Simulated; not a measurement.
# CH₆NPSi: a spread of methods and bases

Aim: run CH₆NPSi under a spread of inputs, and see what each costs and gives.

Method: the settings change from run to run; program: unnamed code, Gaussian basis.

## Step 1: The molecule

The geometry comes from an earlier relaxation with PBE0-D4 in a triple-zeta def2 set; it is a stationary point, not always the lowest conformer.

SMILES `C1NP[SiH2]1`, 10 atoms, charge 0, spin multiplicity 1.

Atoms are counted from 1 here; the program's logs count them from 0.

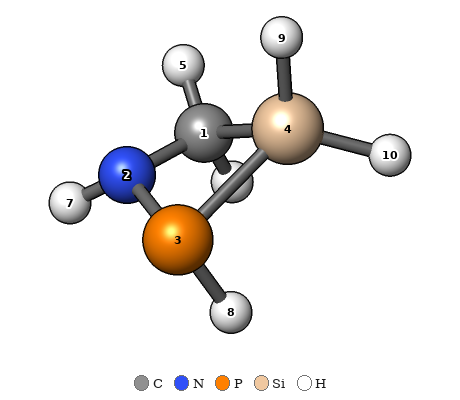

The geometry (carbon grey, nitrogen blue, phosphorus orange, silicon light orange, hydrogen white); atoms are numbered from 1 in the order of the file.

## Step 2: B97M-V/def2-SVP

This run has multiplicity 3, atoms shaken by 0.03 Å.

The input, in.yaml:

```yaml
crystal:
  periodic: [false, false, false]
  atoms:
    - {symbol: C, position_ang: [-0.479049, 0.758642, -0.275818]}
    - {symbol: N, position_ang: [0.401703, 0.879908, 0.842354]}
    - {symbol: P, position_ang: [1.015607, -0.777433, 1.236315]}
    - {symbol: Si, position_ang: [0.464818, -0.760790, -0.893691]}
    - {symbol: H, position_ang: [-0.556810, 1.628497, -0.876361]}
    - {symbol: H, position_ang: [-1.586760, 0.487774, -0.031339]}
    - {symbol: H, position_ang: [0.123067, 1.451269, 1.593703]}
    - {symbol: H, position_ang: [-0.269044, -1.357166, 1.622736]}
    - {symbol: H, position_ang: [1.453679, -0.490042, -1.852590]}
    - {symbol: H, position_ang: [-0.457981, -1.924555, -1.425704]}
basis:
  gaussian: {orbitals: def2-SVP}
magnetization: {spin_polarized: true, initial_magnetization: 2}
hamiltonian: {xc: {name: B97M-V}}
```

The run is started by

```
dft run in.yaml --threads 2 --pin off --events-out ev --progress --plain --max-ram 4352MiB
```

Standard output, shortened:

```text
Functional definition: B97M-V
  name "B97M-V"
  cite "Mardirossian & Head-Gordon, J. Chem. Phys. 142, 074111 (2015) doi:10.1063/1.4907719"
  cite "Becke, J. Chem. Phys. 107, 8554 (1997) doi:10.1063/1.475007"
  cite "Vydrov & Van Voorhis, J. Chem. Phys. 133, 244103 (2010) doi:10.1063/1.3521275"
  # Of w^i u^j: cxij and so on, Table III.
[...]
  gx(w, u) = cx00 + cx01*u + cx02*u^2 + (cx10 + cx11*u)*w
  gss(w, u) = css00 + css02*u^2 + css10*w + (css32*w^3 + css42*w^4)*u^2
  gos(w, u) = cos00 + cos01*u + cos03*u^3 + cos10*w + cos32*w^3*u^2
[...]
      + integral(e_c_pw_mod_opposite_spin*gos(b97_w_opposite, b97_u_opposite)) + vv10(b, c)
1081 factors; their error is unknown
[...]
mean field -19773.46865772 eV, -726.6615702328 hartree, gradient 3.7e-5 eV, S^2 2.008011; 6 other end points of the search recorded, 0 dependent functions left out
reference -19773.46870934 eV, -726.6615721298 hartree; 25, 23 occupied and 69, 71 virtual orbitals, 1081 factors
Total energy: -19773.46870934 eV, -726.6615721298 hartree
```

Run time: 17 s. Hardware: 2 threads of Arm Neoverse V2, shared host; peak memory 0.37 GiB.

⟨S²⟩ 2.008.

## Step 3: revPBE0/aug-pcseg-2

This run has atoms shaken by 0.08 Å.

The input, in.yaml:

```yaml
crystal:
  periodic: [false, false, false]
  atoms:
    - {symbol: C, position_ang: [-0.517682, 0.718092, -0.232601]}
    - {symbol: N, position_ang: [0.370092, 0.829488, 0.936799]}
    - {symbol: P, position_ang: [0.884060, -0.818421, 1.527875]}
    - {symbol: Si, position_ang: [0.250640, -0.871074, -0.894612]}
    - {symbol: H, position_ang: [-0.438691, 1.597885, -0.916786]}
    - {symbol: H, position_ang: [-1.593685, 0.599516, 0.140653]}
    - {symbol: H, position_ang: [0.026138, 1.410096, 1.612888]}
    - {symbol: H, position_ang: [-0.423885, -1.395778, 1.623100]}
    - {symbol: H, position_ang: [1.409088, -0.571594, -1.871130]}
    - {symbol: H, position_ang: [-0.283339, -1.863207, -1.514731]}
basis:
  gaussian: {orbitals: aug-pcseg-2}
hamiltonian: {xc: {name: revPBE0}}
```

Same command.

Standard output, shortened:

```text
Functional definition: revPBE0
  name "revPBE0"
  cite "Zhang & Yang, Phys. Rev. Lett. 80, 890 (1998) doi:10.1103/PhysRevLett.80.890"
  cite "Adamo & Barone, J. Chem. Phys. 110, 6158 (1999) doi:10.1063/1.478522"
  cite "Perdew, Burke & Ernzerhof, Phys. Rev. Lett. 77, 3865 (1996) doi:10.1103/PhysRevLett.77.3865"
[...]
1437 factors; their error is unknown
[...]
mean field -19787.00117251 eV, -727.1588809785 hartree, gradient 5.0e-5 eV, S^2 0.000000; 0 other end points of the search recorded, 0 dependent functions left out
reference -19787.00123647 eV, -727.1588833293 hartree; 24, 24 occupied and 306, 306 virtual orbitals, 1437 factors
Total energy: -19787.00123647 eV, -727.1588833293 hartree
```

It took 7.5 s on 2 threads of Arm Neoverse V2, shared host; peak memory 0.78 GiB.

## Step 4: B97/def2-mTZVP

This run has density fitting with cc-pVTZ-jkfit, a grid of angular degree 47, high accuracy.

The input, in.yaml:

```yaml
crystal:
  periodic: [false, false, false]
  atoms:
    - {symbol: C, position_ang: [-0.518867, 0.753665, -0.280266]}
    - {symbol: N, position_ang: [0.388714, 0.867215, 0.865229]}
    - {symbol: P, position_ang: [0.973882, -0.715978, 1.275863]}
    - {symbol: Si, position_ang: [0.382274, -0.797308, -0.907383]}
    - {symbol: H, position_ang: [-0.525930, 1.647348, -0.910694]}
    - {symbol: H, position_ang: [-1.554234, 0.512422, 0.003585]}
    - {symbol: H, position_ang: [0.126517, 1.500544, 1.609101]}
    - {symbol: H, position_ang: [-0.253054, -1.393608, 1.631476]}
    - {symbol: H, position_ang: [1.493120, -0.499886, -1.848109]}
    - {symbol: H, position_ang: [-0.429222, -1.925515, -1.435801]}
basis:
  gaussian: {orbitals: def2-mTZVP, fitting: {mean_field: cc-pVTZ-jkfit}, final_grid: {core_spheres: 20, valence_spheres: 16, degree: 47}}
hamiltonian: {xc: {name: B97}}
accuracy: high
```

Launched as before.

Standard output, shortened:

```text
Functional definition: B97
  name "B97"
  cite "Becke, J. Chem. Phys. 107, 8554 (1997) doi:10.1063/1.475007"
[...]
      + integral(e_c_pw_opposite_spin*poly(b97_u_opposite, cos0, cos1, cos2))
580 factors; integrals over basis functions are off by at most 1.6e-1 eV
[...]
mean field -19788.02128110 eV, -727.1963692779 hartree, gradient 2.4e-8 eV, S^2 0.000000; 0 other end points of the search recorded, 0 dependent functions left out
reference -19788.02128354 eV, -727.1963693675 hartree; 24, 24 occupied and 76, 76 virtual orbitals, 580 factors
Total energy: -19788.02128354 eV, -727.1963693675 hartree
```

Run time: 2.4 s. Hardware: 2 threads of Arm Neoverse V2, shared host.

## Step 5: BHLYP/def2-TZVPP

Options: atoms shaken by 0.03 Å, high accuracy.

The input, in.yaml:

```yaml
crystal:
  periodic: [false, false, false]
  atoms:
    - {symbol: C, position_ang: [-0.523757, 0.748849, -0.272329]}
    - {symbol: N, position_ang: [0.433704, 0.902987, 0.885065]}
    - {symbol: P, position_ang: [0.934847, -0.670353, 1.293876]}
    - {symbol: Si, position_ang: [0.387405, -0.776339, -0.861991]}
    - {symbol: H, position_ang: [-0.538373, 1.647104, -0.905441]}
    - {symbol: H, position_ang: [-1.567745, 0.575716, 0.026284]}
    - {symbol: H, position_ang: [0.131630, 1.479516, 1.631902]}
    - {symbol: H, position_ang: [-0.238992, -1.354629, 1.629793]}
    - {symbol: H, position_ang: [1.467638, -0.505190, -1.907984]}
    - {symbol: H, position_ang: [-0.412352, -1.906750, -1.438700]}
basis:
  gaussian: {orbitals: def2-TZVPP}
hamiltonian: {xc: {name: BHLYP}}
accuracy: high
```

The command is unchanged.

Standard output:

```text
Functional definition: BHLYP
  name "BHLYP"
  cite "Becke, J. Chem. Phys. 98, 1372 (1993) doi:10.1063/1.464304"
  cite "Becke, Phys. Rev. A 38, 3098 (1988) doi:10.1103/PhysRevA.38.3098"
  cite "Lee, Yang & Parr, Phys. Rev. B 37, 785 (1988) doi:10.1103/PhysRevB.37.785"
  parameter a = 0.5
  exchange = (1 - a)*b88_x + a*exact_x
  correlation = lyp_c
4067 factors; integrals over basis functions are off by at most 6.5e-9 eV
mean field evaluation 1: about -19785.1517 eV, gradient 4.8e1 eV
mean field evaluation 2: about -19782.8877 eV, gradient 5.7e1 eV
mean field evaluation 4: about -19790.0228 eV, gradient 2.7e0 eV
mean field evaluation 8: about -19790.1975 eV, gradient 3.2e-1 eV
mean field evaluation 16: about -19790.1978 eV, gradient 7.2e-5 eV
mean field -19790.19776470 eV, -727.2763535749 hartree, gradient 5.2e-8 eV, S^2 0.000000; 0 other end points of the search recorded, 0 dependent functions left out
reference -19790.19779504 eV, -727.2763546899 hartree; 24, 24 occupied and 206, 206 virtual orbitals, 4067 factors
Total energy: -19790.19779504 eV, -727.2763546899 hartree
```

Wall time 20 s (2 threads of Arm Neoverse V2, shared host); peak memory 1.5 GiB.

## Step 6: PBE/def2-SVP

Options: charge -1, multiplicity 2, restricted open-shell orbitals, D4 dispersion, relativity set to scalar.

The input, in.yaml:

```yaml
crystal:
  periodic: [false, false, false]
  atoms:
    - {symbol: C, position_ang: [-0.518867, 0.753665, -0.280266]}
    - {symbol: N, position_ang: [0.388714, 0.867215, 0.865229]}
    - {symbol: P, position_ang: [0.973882, -0.715978, 1.275863]}
    - {symbol: Si, position_ang: [0.382274, -0.797308, -0.907383]}
    - {symbol: H, position_ang: [-0.525930, 1.647348, -0.910694]}
    - {symbol: H, position_ang: [-1.554234, 0.512422, 0.003585]}
    - {symbol: H, position_ang: [0.126517, 1.500544, 1.609101]}
    - {symbol: H, position_ang: [-0.253054, -1.393608, 1.631476]}
    - {symbol: H, position_ang: [1.493120, -0.499886, -1.848109]}
    - {symbol: H, position_ang: [-0.429222, -1.925515, -1.435801]}
basis:
  gaussian: {orbitals: def2-SVP}
total_charge: -1
magnetization: {spin_polarized: false, initial_magnetization: 1}
hamiltonian: {xc: {name: PBE}, dispersion: d4, pseudopotentials: {relativity: scalar}}
```

Same command.

Standard output:

```text
Functional definition: PBE
  name "PBE"
  cite "Perdew, Burke & Ernzerhof, Phys. Rev. Lett. 77, 3865 (1996) doi:10.1103/PhysRevLett.77.3865"
  parent pbe
  parameter kappa = 0.804
  parameter beta = 0.06672455060314922
  exchange = pbe_x(kappa = kappa, mu = beta*pi^2/3)
  correlation = pbe_c(beta = beta)
1081 factors; their error is unknown
mean field evaluation 1: about -19802.4808 eV, gradient 3.2e1 eV
mean field evaluation 2: about -19798.4311 eV, gradient 4.9e1 eV
mean field evaluation 4: about -19804.5540 eV, gradient 1.2e1 eV
mean field evaluation 8: about -19805.3432 eV, gradient 3.5e-1 eV
mean field evaluation 16: about -19805.2826 eV, gradient 2.2e-2 eV
mean field evaluation 32: about -19805.1795 eV, gradient 8.1e-1 eV
mean field -19805.28262198 eV, -727.8307118552 hartree, gradient 2.3e-5 eV, S^2 0.750000; 5 other end points of the search recorded, 0 dependent functions left out
reference -19805.28266017 eV, -727.8307132586 hartree; 25, 24 occupied and 69, 70 virtual orbitals, 1081 factors
Total energy: -19805.58362480 eV, -727.8417735047 hartree
Relativity: scalar
```

Run time: 4 s. Hardware: 2 threads of Arm Neoverse V2, shared host.

## Step 7: r2SCAN50/def2-SVPD

Set apart from the defaults: density fitting with cc-pVTZ-jkfit, a point charge of -1.00 e beside it.

in.yaml: that of step 6 with these lines changed.

```diff
@@ -14,5 +14,4 @@
 basis:
-  gaussian: {orbitals: def2-SVP}
-total_charge: -1
-magnetization: {spin_polarized: false, initial_magnetization: 1}
-hamiltonian: {xc: {name: PBE}, dispersion: d4, pseudopotentials: {relativity: scalar}}
+  gaussian: {orbitals: def2-SVPD, fitting: {mean_field: cc-pVTZ-jkfit}, point_charges: [{charge: -1.00, position_ang: [4.274, 0.855, 0.597]}]}
+hamiltonian: {xc: {name: r2SCAN50}}
+output: {forces: true}
```

Same command.

Standard output, shortened:

```text
Functional definition: r2SCAN50
  name "r2SCAN50"
  cite "Bursch, Neugebauer, Ehlert & Grimme, J. Chem. Phys. 156, 134105 (2022) doi:10.1063/5.0086040"
  cite "Furness, Kaplan, Ning, Perdew & Sun, J. Phys. Chem. Lett. 11, 8208 (2020) doi:10.1021/acs.jpclett.0c02405"
  cite "Furness, Kaplan, Ning, Perdew & Sun, J. Phys. Chem. Lett. 11, 9248 (2020) doi:10.1021/acs.jpclett.0c03077"
  parent r2scan
[...]
580 factors; integrals over basis functions are off by at most 1.4e-1 eV
[...]
mean field -19779.42111873 eV, -726.8803191403 hartree, gradient 6.8e-5 eV, S^2 0.000000; 0 other end points of the search recorded, 0 dependent functions left out
[...]
reference -19779.42112656 eV, -726.8803194280 hartree; 24, 24 occupied and 112, 112 virtual orbitals, 580 factors
Total energy: -19779.42112656 eV, -726.8803194280 hartree
Atom 0 at    -0.518867     0.753665    -0.280266 Å, force     0.206310     0.063830     0.297555 eV/Å
Atom 1 at     0.388714     0.867215     0.865229 Å, force    -0.863527     0.038237    -0.084074 eV/Å
Atom 2 at     0.973882    -0.715978     1.275863 Å, force     0.461560    -0.131432    -0.030711 eV/Å
Atom 3 at     0.382274    -0.797308    -0.907383 Å, force     0.491356     0.114728     0.067273 eV/Å
Atom 4 at    -0.525930     1.647348    -0.910694 Å, force     0.023080    -0.013545     0.019974 eV/Å
Atom 5 at    -1.554234     0.512422     0.003585 Å, force    -0.004212     0.026482     0.023056 eV/Å
Atom 6 at     0.126517     1.500544     1.609101 Å, force     0.223005    -0.128903    -0.264166 eV/Å
Atom 7 at    -0.253054    -1.393608     1.631476 Å, force    -0.222452     0.113490    -0.053694 eV/Å
Atom 8 at     1.493120    -0.499886    -1.848109 Å, force    -0.168784    -0.057458     0.051057 eV/Å
Atom 9 at    -0.429222    -1.925515    -1.435801 Å, force    -0.077695     0.017835     0.002352 eV/Å
Dipole moment:     0.090989     0.228012    -0.037155 e Å
```

Run time: 3.6 s. Hardware: 2 threads of Arm Neoverse V2, shared host.

Largest force 0.868 eV/Å, dipole 1.19 D.

## Step 8: B97M-V/x2c-TZVPPall

in.yaml: that of step 7 with these lines changed.

```diff
@@ -14,4 +14,4 @@
 basis:
-  gaussian: {orbitals: def2-SVPD, fitting: {mean_field: cc-pVTZ-jkfit}, point_charges: [{charge: -1.00, position_ang: [4.274, 0.855, 0.597]}]}
-hamiltonian: {xc: {name: r2SCAN50}}
+  gaussian: {orbitals: x2c-TZVPPall}
+hamiltonian: {xc: {name: B97M-V}}
 output: {forces: true}
```

Same command.

Standard output, shortened:

```text
Functional definition: B97M-V
  name "B97M-V"
  cite "Mardirossian & Head-Gordon, J. Chem. Phys. 142, 074111 (2015) doi:10.1063/1.4907719"
  cite "Becke, J. Chem. Phys. 107, 8554 (1997) doi:10.1063/1.475007"
  cite "Vydrov & Van Voorhis, J. Chem. Phys. 133, 244103 (2010) doi:10.1063/1.3521275"
  # Of w^i u^j: cxij and so on, Table III.
[...]
  gx(w, u) = cx00 + cx01*u + cx02*u^2 + (cx10 + cx11*u)*w
  gss(w, u) = css00 + css02*u^2 + css10*w + (css32*w^3 + css42*w^4)*u^2
  gos(w, u) = cos00 + cos01*u + cos03*u^3 + cos10*w + cos32*w^3*u^2
[...]
      + integral(e_c_pw_mod_opposite_spin*gos(b97_w_opposite, b97_u_opposite)) + vv10(b, c)
1285 factors; their error is unknown
[...]
mean field -19827.19640905 eV, -728.6360286762 hartree, gradient 3.9e-5 eV, S^2 0.000000; 0 other end points of the search recorded, 0 dependent functions left out
[...]
Relativity: scalar
Atom 0 at    -0.518867     0.753665    -0.280266 Å, force    -0.144219     0.024072    -0.073473 eV/Å
Atom 1 at     0.388714     0.867215     0.865229 Å, force     0.107634     0.135674     0.039672 eV/Å
Atom 2 at     0.973882    -0.715978     1.275863 Å, force     0.016738     0.050656    -0.008435 eV/Å
Atom 3 at     0.382274    -0.797308    -0.907383 Å, force    -0.039179     0.035608     0.084239 eV/Å
Atom 4 at    -0.525930     1.647348    -0.910694 Å, force    -0.024663    -0.137090     0.136190 eV/Å
Atom 5 at    -1.554234     0.512422     0.003585 Å, force     0.156070     0.039640    -0.061360 eV/Å
Atom 6 at     0.126517     1.500544     1.609101 Å, force    -0.005121    -0.127480    -0.125697 eV/Å
Atom 7 at    -0.253054    -1.393608     1.631476 Å, force    -0.062455    -0.054402    -0.019048 eV/Å
Atom 8 at     1.493120    -0.499886    -1.848109 Å, force    -0.048601    -0.017923     0.027085 eV/Å
Atom 9 at    -0.429222    -1.925515    -1.435801 Å, force     0.043796     0.051245     0.000826 eV/Å
Dipole moment:    -0.285995     0.147043    -0.046658 e Å
```

Run time: 14 s. Hardware: 2 threads of Arm Neoverse V2, shared host; peak memory 0.37 GiB.

Largest force 0.195 eV/Å, dipole 1.56 D.

## Step 9: B97M-V/6-31++G**

Options: multiplicity 3, atoms shaken by 0.03 Å, finite nuclei, high accuracy.

The input, in.yaml:

```yaml
crystal:
  periodic: [false, false, false]
  atoms:
    - {symbol: C, position_ang: [-0.497444, 0.769549, -0.292382]}
    - {symbol: N, position_ang: [0.431065, 0.867911, 0.870070]}
    - {symbol: P, position_ang: [0.999611, -0.686942, 1.277235]}
    - {symbol: Si, position_ang: [0.334512, -0.763842, -0.899815]}
    - {symbol: H, position_ang: [-0.485007, 1.613877, -0.936567]}
    - {symbol: H, position_ang: [-1.558569, 0.485344, -0.013532]}
    - {symbol: H, position_ang: [0.146528, 1.508011, 1.666375]}
    - {symbol: H, position_ang: [-0.263889, -1.428907, 1.653586]}
    - {symbol: H, position_ang: [1.486963, -0.492682, -1.819244]}
    - {symbol: H, position_ang: [-0.452776, -1.898295, -1.420858]}
basis:
  gaussian: {orbitals: "6-31++G**", nuclear_model: gaussian}
magnetization: {spin_polarized: true, initial_magnetization: 2}
hamiltonian: {xc: {name: B97M-V}}
accuracy: high
output: {forces: true}
```

Same command.

Standard output, shortened:

```text
Functional definition: B97M-V
  name "B97M-V"
  cite "Mardirossian & Head-Gordon, J. Chem. Phys. 142, 074111 (2015) doi:10.1063/1.4907719"
  cite "Becke, J. Chem. Phys. 107, 8554 (1997) doi:10.1063/1.475007"
  cite "Vydrov & Van Voorhis, J. Chem. Phys. 133, 244103 (2010) doi:10.1063/1.3521275"
  # Of w^i u^j: cxij and so on, Table III.
[...]
  gx(w, u) = cx00 + cx01*u + cx02*u^2 + (cx10 + cx11*u)*w
  gss(w, u) = css00 + css02*u^2 + css10*w + (css32*w^3 + css42*w^4)*u^2
  gos(w, u) = cos00 + cos01*u + cos03*u^3 + cos10*w + cos32*w^3*u^2
[...]
      + integral(e_c_pw_mod_opposite_spin*gos(b97_w_opposite, b97_u_opposite)) + vv10(b, c)
2588 factors; integrals over basis functions are off by at most 4.1e-9 eV
[...]
mean field -19780.76728547 eV, -726.9297898553 hartree, gradient 6.8e-8 eV, S^2 2.005482; 6 other end points of the search recorded, 0 dependent functions left out
[...]
Atom 0 at    -0.497444     0.769549    -0.292382 Å, force    -0.624729    -0.669359     0.198360 eV/Å
Atom 1 at     0.431065     0.867911     0.870070 Å, force    -1.696798     2.258166     1.625986 eV/Å
Atom 2 at     0.999611    -0.686942     1.277235 Å, force    -1.133453    -2.010876     0.790273 eV/Å
Atom 3 at     0.334512    -0.763842    -0.899815 Å, force     0.906299    -0.628894    -2.285863 eV/Å
Atom 4 at    -0.485007     1.613877    -0.936567 Å, force     0.024934     0.891675    -0.343360 eV/Å
Atom 5 at    -1.558569     0.485344    -0.013532 Å, force     1.117706     0.398739     0.050314 eV/Å
Atom 6 at     0.146528     1.508011     1.666375 Å, force     0.460595    -0.715389    -1.004618 eV/Å
Atom 7 at    -0.263889    -1.428907     1.653586 Å, force     1.392692     0.589834     0.907518 eV/Å
Atom 8 at     1.486963    -0.492682    -1.819244 Å, force    -0.275196     0.030566    -0.041732 eV/Å
Atom 9 at    -0.452776    -1.898295    -1.420858 Å, force    -0.172051    -0.144462     0.103121 eV/Å
Dipole moment:    -0.279681     0.010570    -0.065941 e Å
```

Wall time 90 s (2 threads of Arm Neoverse V2, shared host); peak memory 1.2 GiB.

Largest force 3.259 eV/Å, dipole 1.38 D, ⟨S²⟩ 2.005.

## Step 10: wB97X/6-31++G**

This run has a point charge of 0.50 e beside it, relativity set to scalar.

The input, in.yaml:

```yaml
crystal:
  periodic: [false, false, false]
  atoms:
    - {symbol: C, position_ang: [-0.518867, 0.753665, -0.280266]}
    - {symbol: N, position_ang: [0.388714, 0.867215, 0.865229]}
    - {symbol: P, position_ang: [0.973882, -0.715978, 1.275863]}
    - {symbol: Si, position_ang: [0.382274, -0.797308, -0.907383]}
    - {symbol: H, position_ang: [-0.525930, 1.647348, -0.910694]}
    - {symbol: H, position_ang: [-1.554234, 0.512422, 0.003585]}
    - {symbol: H, position_ang: [0.126517, 1.500544, 1.609101]}
    - {symbol: H, position_ang: [-0.253054, -1.393608, 1.631476]}
    - {symbol: H, position_ang: [1.493120, -0.499886, -1.848109]}
    - {symbol: H, position_ang: [-0.429222, -1.925515, -1.435801]}
basis:
  gaussian: {orbitals: "6-31++G**", point_charges: [{charge: 0.50, position_ang: [4.116, -0.244, 0.503]}]}
hamiltonian: {xc: {name: wB97X}, pseudopotentials: {relativity: scalar}}
```

Launched as before.

Standard output, shortened:

```text
Functional definition: wB97X
  name "wB97X"
  cite "Chai & Head-Gordon, J. Chem. Phys. 128, 084106 (2008) doi:10.1063/1.2834918"
  cite "Becke, J. Chem. Phys. 107, 8554 (1997) doi:10.1063/1.475007"
[...]
  # The coefficients of nought are those of the uniform gas.
[...]
      + exact_x_lr(omega)
[...]
      + integral(e_c_pw_opposite_spin*poly(b97_u_opposite, 1, cos1, cos2, cos3, cos4))
1241 factors; their error is unknown
330 factors; integrals over basis functions are off by at most 1.8e-5 eV
[...]
mean field -19824.82245719 eV, -728.5487875544 hartree, gradient 8.3e-5 eV, S^2 0.000000; 0 other end points of the search recorded, 0 dependent functions left out
reference -19824.82238376 eV, -728.5487848559 hartree; 24, 24 occupied and 96, 96 virtual orbitals, 1241 factors
Total energy: -19824.82238376 eV, -728.5487848559 hartree
Relativity: scalar
```

Run time: 5.5 s. Hardware: 2 threads of Arm Neoverse V2, shared host; peak memory 0.3 GiB.

## Step 11: The runs in one table

| level | charge | multiplicity | geometry | functions | energy (eV) | time |
| --- | --- | --- | --- | --- | --- | --- |
| B97M-V/def2-SVP | 0 | 3 | shaken | 94 | -19773.469 | 17 s |
| revPBE0/aug-pcseg-2 | 0 | 1 | shaken | 330 | -19787.001 | 7.5 s |
| B97/def2-mTZVP | 0 | 1 | relaxed | 100 | -19788.021 | 2.4 s |
| BHLYP/def2-TZVPP | 0 | 1 | shaken | 230 | -19790.198 | 20 s |
| PBE/def2-SVP | -1 | 2 | relaxed | 94 | -19805.584 | 4 s |
| r2SCAN50/def2-SVPD | 0 | 1 | relaxed, point charge | 136 | -19779.421 | 3.6 s |
| B97M-V/x2c-TZVPPall | 0 | 1 | relaxed | 230 | -19827.196 | 14 s |
| B97M-V/6-31++G** | 0 | 3 | shaken | 120 | -19780.767 | 90 s |
| wB97X/6-31++G** | 0 | 1 | relaxed, point charge | 120 | -19824.822 | 5.5 s |

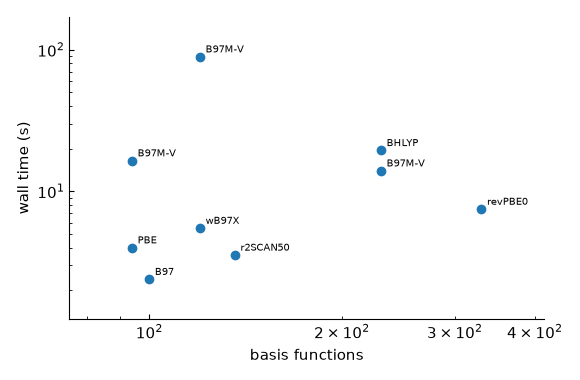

Wall time against the number of basis functions (shared host).

## Step 12: What came out

| quantity | value |
| --- | --- |
| runs | 9 |
| quickest | B97/def2-mTZVP, 2.4 s |
| slowest | B97M-V/6-31++G**, 90 s |
| spread of total energies, same state and geometry | 39.2 eV |

**Reading.** Run time spans a factor of 37, from B97/def2-mTZVP to B97M-V/6-31++G**. The jobs differ in tasks and options as well as level. The totals spread over 39 eV; they can't be compared across methods or bases. Some of these runs are scalar-relativistic and others not, which shifts the totals of all-electron atoms past neon by eV; core potentials, where a basis has them, take the core out of the total altogether. At the PBE0-D4/def2-TZVP geometry and in the same state, runs without warnings or point charges leave forces up to 0.19 eV/Å (B97M-V/x2c-TZVPPall).
